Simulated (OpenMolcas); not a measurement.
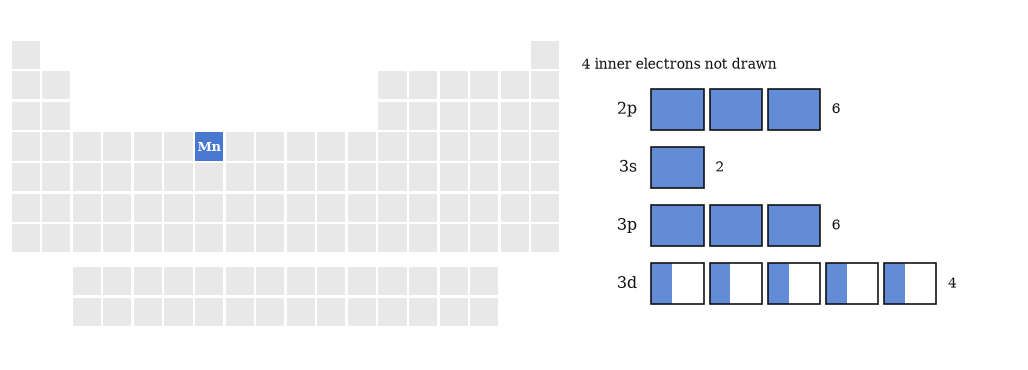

Left, the place of manganese in the periodic table; right, the outer shells of the leading configuration of the lowest level: a box for each of the 2l + 1 orbitals, shaded by the share of the shell that is filled, with the electron count at the right.

## Run report: Mn³⁺, multiconfigurational calculation (part 1 of 2)

Mn³⁺, among 5 point charges of −1.5 e at 1.66 Å, trigonal bipyramid (D3h), axial distortion 1.03, whose field is part of the energies. Computed at this level: state-averaged CASSCF, active space 4 electrons in the shell 3d, basis ANO-RCC-VDZP, DKH2 scalar Hamiltonian, spin-orbit coupling by RASSI with atomic mean-field integrals (OpenMolcas).

## Results in brief

| quantity | value |
| --- | --- |
| outcome | converged |
| energy of the lowest spin-free term | −1162.52210 hartree |
| energy of the lowest spin-orbit level | −1162.52233 hartree |
| largest spread among components of a term | 0.0 cm⁻¹ |
| hardware | 1 CPU thread, shared host |
| wall time | 46 s |

## Remarks

Without dynamic correlation the splittings between terms come out too large, often by 20 to 50 %. Caveats: point charges lack covalency, field too small at true ligand charges; small active space favours high spin, ground spin may be wrong.

## Input
```
&GATEWAY
Coord
1

Mn 0.0 0.0 0.0
Basis=ANO-RCC-VDZP
Group=NoSym
NoMove
AngMom=0.0 0.0 0.0
AMFI
XField
5 Angstrom 0
1.660000 0.000000 0.000000 -1.500000
-0.830000 1.437602 0.000000 -1.500000
-0.830000 -1.437602 0.000000 -1.500000
0.000000 0.000000 1.709800 -1.500000
0.000000 0.000000 -1.709800 -1.500000
&SEWARD
&RASSCF
FileOrb=start.orb
Symmetry=1
Spin=5
nActEl=4 0 0
Inactive=9
Ras2=5
CIRoot=5 5 1
SDav=5
CIMx=300
Iter=120 100
PrWF=0.3
OrbListing=Nothing
MaxOrb=0
>>> COPY $Project.JobIph JOB001
&RASSCF
FileOrb=start.orb
Symmetry=1
Spin=3
nActEl=4 0 0
Inactive=9
Ras2=5
CIRoot=45 45 1
SDav=45
CIMx=300
Iter=120 100
PrWF=0.3
OrbListing=Nothing
MaxOrb=0
>>> COPY $Project.JobIph JOB002
&RASSCF
FileOrb=start.orb
Symmetry=1
Spin=1
nActEl=4 0 0
Inactive=9
Ras2=5
CIRoot=50 50 1
SDav=50
CIMx=300
Iter=120 100
PrWF=0.3
OrbListing=Nothing
MaxOrb=0
>>> COPY $Project.JobIph JOB003
&RASSI
NrOfJobIphs=3 5 45 50
1 2 3 4 5
1 2 3 4 5 6 7 8 9 10 11 12 13 14 15 16 17 18 19 20 21 22 23 24 25 26 27
28 29 30 31 32 33 34 35 36 37 38 39 40 41 42 43 44 45
1 2 3 4 5 6 7 8 9 10 11 12 13 14 15 16 17 18 19 20 21 22 23 24 25 26 27
28 29 30 31 32 33 34 35 36 37 38 39 40 41 42 43 44 45 46 47 48 49 50
IphNames
JOB001
JOB002
JOB003
EJob
SpinOrbit
DIPRint=1.0
SOCoupling=1000.0
Subsets=2
Property=9
'ANGMOM' 1 'ANGMOM' 2 'ANGMOM' 3 'MLTPL  1' 1 'MLTPL  1' 2 'MLTPL  1' 3
'AMFI' 1 'AMFI' 2 'AMFI' 3
SOProperty=3
'ANGMOM' 1 'ANGMOM' 2 'ANGMOM' 3
```

The file start.orb holds starting orbitals from an earlier step. A driver script formed the levels outside the program, from RASSI's spin-orbit matrix and the active-space energies, averaged over the components of each term or state.

## The program's output (extracts)
```
--- SEWARD ---
Basis set label: MN.ANO-RCC...5S4P2D1F.

      Electronic valence basis set:
      ------------------
      Associated Effective Charge  25.000000 au
      Associated Actual Charge     25.000000 au
      Nuclear Model: Point charge

      Shell  nPrim  nBasis  Cartesian Spherical Contaminant
         s      21       5        X
         p      15       4        X
         d      10       2                 X
         f       6       1                 X
                  Relativistic Douglas-Kroll-Hess integrals:
                    - DKH order of Hamiltonian: 2
                    - DKH order of Properties : 0
                  Atomic mean-field integrals
--- RASSCF ---
Wave function specifications:
      -----------------------------

      Number of closed shell electrons          18
      Number of electrons in active shells       4
      Max number of holes in RAS1 space          0
      Max nr of electrons in RAS3 space          0
      Number of inactive orbitals                9
      Number of active orbitals                  5
      Number of secondary orbitals              20
      Spin quantum number                      2.0
      State symmetry                             1
Orbital specifications:
      -----------------------

      Symmetry species                           1
                                                 a
      Frozen orbitals                            0
      Inactive orbitals                          9
      Active orbitals                            5
      RAS1 orbitals                              0
      RAS2 orbitals                              5
      RAS3 orbitals                              0
      Secondary orbitals                        20
      Deleted orbitals                           0
      Number of basis functions                 34
      Number of CSFs                             5
      Number of root(s) required                 5
      Iter CI   SX   CI       RASSCF       Energy    max ROT     max BLB   max BLB  Level Ln srch  Step   QN
          iter iter root      energy       change     param      element    value   shift minimum  type update
 Nr of preliminary CI iterations:   1
      Total energies have been shifted. Add                -1000.00 au
        1   1    8    0  -162.32830693    0.00E+00  -1.82E-01*   9  22 1 -3.41E-01*  0.10   0.00    SX    NO
        2   1    9    0  -162.48004509   -1.52E-01*  4.96E-02    7  20 1  2.12E-01*  0.37   0.00    SX    NO
        3   1    8    0  -162.49887371   -1.88E-02*  2.16E-02    9  22 1 -5.80E-02*  0.26   0.00    SX    NO
        4   1    7    0  -162.50112522   -2.25E-03*  8.70E-03    8  21 1  2.82E-02*  0.30   0.00    SX    NO
        5   1    8    0  -162.50154584   -4.21E-04* -2.61E-03    9  22 1 -1.11E-02*  0.28   0.71    QN   YES
        6   1    6    0  -162.50163239   -8.65E-05*  1.26E-04    8  10 1 -2.27E-04*  0.29   1.01    QN   YES
        7   1    6    0  -162.50163248   -8.41E-08* -5.65E-05    8  10 1 -8.47E-05   0.29   1.32    QN   YES
        8   1    5    0  -162.50163249   -9.31E-09  -1.97E-05   12  16 1  6.26E-06   0.29   0.95    QN   YES
      Convergence after  8 iterations
        9   1    5    0  -162.50163249   -2.53E-10  -1.97E-05    8  23 1  2.19E-06   0.29   0.95    QN   YES
      Natural orbitals and occupation numbers for root  1
      sym 1:  -0.000000   1.000000   1.000000   1.000000   1.000000
      Natural orbitals and occupation numbers for root  2
      sym 1:   0.000000   1.000000   1.000000   1.000000   1.000000
      Natural orbitals and occupation numbers for root  3
      sym 1:   1.000000   1.000000   1.000000   1.000000   0.000000
::    RASSCF root number  1 Total energy:  -1162.52210235
::    RASSCF root number  2 Total energy:  -1162.49715384
::    RASSCF root number  3 Total energy:  -1162.49715384
::    RASSCF root number  4 Total energy:  -1162.49587620
::    RASSCF root number  5 Total energy:  -1162.49587620
--- RASSCF ---
Wave function specifications:
      -----------------------------

      Number of closed shell electrons          18
      Number of electrons in active shells       4
      Max number of holes in RAS1 space          0
      Max nr of electrons in RAS3 space          0
      Number of inactive orbitals                9
      Number of active orbitals                  5
      Number of secondary orbitals              20
      Spin quantum number                      1.0
      State symmetry                             1
Orbital specifications:
      -----------------------

      Symmetry species                           1
                                                 a
      Frozen orbitals                            0
      Inactive orbitals                          9
      Active orbitals                            5
      RAS1 orbitals                              0
      RAS2 orbitals                              5
      RAS3 orbitals                              0
      Secondary orbitals                        20
      Deleted orbitals                           0
      Number of basis functions                 34
      Number of CSFs                            45
      Number of root(s) required                45
      Iter CI   SX   CI       RASSCF       Energy    max ROT     max BLB   max BLB  Level Ln srch  Step   QN
          iter iter root      energy       change     param      element    value   shift minimum  type update
 Nr of preliminary CI iterations:   1
      Total energies have been shifted. Add                -1000.00 au
        1   1    8    0  -162.33885578    0.00E+00  -1.64E-02   13  26 1 -1.80E-02*  0.27   0.00    SX    NO
        2   1    8    0  -162.34007628   -1.22E-03* -3.31E-03    7  20 1 -1.96E-02*  0.25   0.00    SX    NO
        3   1    8    0  -162.34020697   -1.31E-04*  2.33E-03    7  20 1  4.73E-03*  0.26   0.00    SX    NO
        4   1    7    0  -162.34022860   -2.16E-05* -8.60E-04    7  20 1 -2.95E-03*  0.25   0.00    SX    NO
        5   1    7    0  -162.34023266   -4.07E-06*  2.93E-04    8  21 1  1.15E-03*  0.25   0.69    QN   YES
        6   1    5    0  -162.34023367   -1.01E-06*  7.92E-06    9  22 1 -2.23E-05   0.25   1.01    QN   YES
        7   1    4    0  -162.34023367   -1.01E-09   2.17E-06    9  22 1 -6.28E-06   0.25   1.29    QN   YES
      Convergence after  7 iterations
        8   1    4    0  -162.34023367   -5.98E-11   2.17E-06    7  14 1 -2.92E-07   0.25   1.29    QN   YES
      Natural orbitals and occupation numbers for root  1
      sym 1:   0.033949   1.288383   0.694643   1.288383   0.694643
      Natural orbitals and occupation numbers for root  2
      sym 1:   0.034711   1.287495   0.695149   1.287495   0.695150
      Natural orbitals and occupation numbers for root  3
      sym 1:   0.127945   1.000347   0.936032   0.999653   0.936023
::    RASSCF root number  1 Total energy:  -1162.41490416
::    RASSCF root number  2 Total energy:  -1162.41471114
::    RASSCF root number  3 Total energy:  -1162.41135871
::    RASSCF root number  4 Total energy:  -1162.41135871
::    RASSCF root number  5 Total energy:  -1162.40362691
::    RASSCF root number  6 Total energy:  -1162.40362691
::    RASSCF root number  7 Total energy:  -1162.40234110
::    RASSCF root number  8 Total energy:  -1162.40234110
::    RASSCF root number  9 Total energy:  -1162.39838611
::    RASSCF root number 10 Total energy:  -1162.39379236
::    RASSCF root number 11 Total energy:  -1162.39059047
::    RASSCF root number 12 Total energy:  -1162.39059047
::    RASSCF root number 13 Total energy:  -1162.38343379
::    RASSCF root number 14 Total energy:  -1162.38343379
::    RASSCF root number 15 Total energy:  -1162.38306404
::    RASSCF root number 16 Total energy:  -1162.38282118
::    RASSCF root number 17 Total energy:  -1162.38282118
::    RASSCF root number 18 Total energy:  -1162.37757909
::    RASSCF root number 19 Total energy:  -1162.37757909
::    RASSCF root number 20 Total energy:  -1162.37606703
::    RASSCF root number 21 Total energy:  -1162.37601728
::    RASSCF root number 22 Total energy:  -1162.37060887
::    RASSCF root number 23 Total energy:  -1162.37060887
::    RASSCF root number 24 Total energy:  -1162.36610256
::    RASSCF root number 25 Total energy:  -1162.36610256
::    RASSCF root number 26 Total energy:  -1162.36295421
::    RASSCF root number 27 Total energy:  -1162.36295421
::    RASSCF root number 28 Total energy:  -1162.35380275
::    RASSCF root number 29 Total energy:  -1162.35050967
::    RASSCF root number 30 Total energy:  -1162.35046401
--- RASSCF ---
Wave function specifications:
      -----------------------------

      Number of closed shell electrons          18
      Number of electrons in active shells       4
      Max number of holes in RAS1 space          0
      Max nr of electrons in RAS3 space          0
      Number of inactive orbitals                9
      Number of active orbitals                  5
      Number of secondary orbitals              20
      Spin quantum number                      0.0
      State symmetry                             1
Orbital specifications:
      -----------------------

      Symmetry species                           1
                                                 a
      Frozen orbitals                            0
      Inactive orbitals                          9
      Active orbitals                            5
      RAS1 orbitals                              0
      RAS2 orbitals                              5
      RAS3 orbitals                              0
      Secondary orbitals                        20
      Deleted orbitals                           0
      Number of basis functions                 34
      Number of CSFs                            50
      Number of root(s) required                50
      Iter CI   SX   CI       RASSCF       Energy    max ROT     max BLB   max BLB  Level Ln srch  Step   QN
          iter iter root      energy       change     param      element    value   shift minimum  type update
 Nr of preliminary CI iterations:   1
      Total energies have been shifted. Add                -1000.00 au
        1   1    7    0  -162.26022631    0.00E+00  -7.93E-03   14  27 1 -8.61E-03*  0.25   0.00    SX    NO
        2   1    8    0  -162.26053225   -3.06E-04* -1.69E-03    7  20 1 -1.01E-02*  0.24   0.00    SX    NO
        3   1    7    0  -162.26056681   -3.46E-05*  1.19E-03    7  20 1  2.56E-03*  0.25   0.00    SX    NO
        4   1    7    0  -162.26057282   -6.01E-06*  4.52E-04    7  20 1 -1.59E-03*  0.24   0.00    SX    NO
        5   1    6    0  -162.26057401   -1.19E-06* -1.56E-04    7  20 1  6.39E-04*  0.24   0.69    QN   YES
        6   1    4    0  -162.26057432   -3.11E-07*  5.14E-06    9  22 1 -1.18E-05   0.24   1.00    QN   YES
        7   1    4    0  -162.26057432   -2.60E-10  -2.27E-06    9  22 1 -3.28E-06   0.24   1.29    QN   YES
      Convergence after  7 iterations
        8   1    4    0  -162.26057432   -1.73E-11  -2.27E-06    8  21 1  1.49E-07   0.24   1.29    QN   YES
      Natural orbitals and occupation numbers for root  1
      sym 1:   0.999073   1.000878   1.000878   0.000098   0.999073
      Natural orbitals and occupation numbers for root  2
      sym 1:   0.999998   1.000000   1.000000   0.000004   0.999998
      Natural orbitals and occupation numbers for root  3
      sym 1:   0.077839   1.363258   1.363258   0.597822   0.597822
::    RASSCF root number  1 Total energy:  -1162.36501388
::    RASSCF root number  2 Total energy:  -1162.36500639
::    RASSCF root number  3 Total energy:  -1162.36196098
::    RASSCF root number  4 Total energy:  -1162.35763030
::    RASSCF root number  5 Total energy:  -1162.35763029
::    RASSCF root number  6 Total energy:  -1162.35737369
::    RASSCF root number  7 Total energy:  -1162.35722229
::    RASSCF root number  8 Total energy:  -1162.34843141
::    RASSCF root number  9 Total energy:  -1162.34843141
::    RASSCF root number 10 Total energy:  -1162.34523989
::    RASSCF root number 11 Total energy:  -1162.34523989
::    RASSCF root number 12 Total energy:  -1162.34283467
::    RASSCF root number 13 Total energy:  -1162.34283467
::    RASSCF root number 14 Total energy:  -1162.33737557
::    RASSCF root number 15 Total energy:  -1162.33737557
::    RASSCF root number 16 Total energy:  -1162.33355383
::    RASSCF root number 17 Total energy:  -1162.33018440
::    RASSCF root number 18 Total energy:  -1162.32996049
::    RASSCF root number 19 Total energy:  -1162.32588916
::    RASSCF root number 20 Total energy:  -1162.32588916
::    RASSCF root number 21 Total energy:  -1162.30736752
::    RASSCF root number 22 Total energy:  -1162.30736752
::    RASSCF root number 23 Total energy:  -1162.30219789
::    RASSCF root number 24 Total energy:  -1162.30219788
::    RASSCF root number 25 Total energy:  -1162.30178366
::    RASSCF root number 26 Total energy:  -1162.29475524
::    RASSCF root number 27 Total energy:  -1162.28378334
::    RASSCF root number 28 Total energy:  -1162.28378334
::    RASSCF root number 29 Total energy:  -1162.27451119
::    RASSCF root number 30 Total energy:  -1162.27432746
```

(Continued in part 2.)
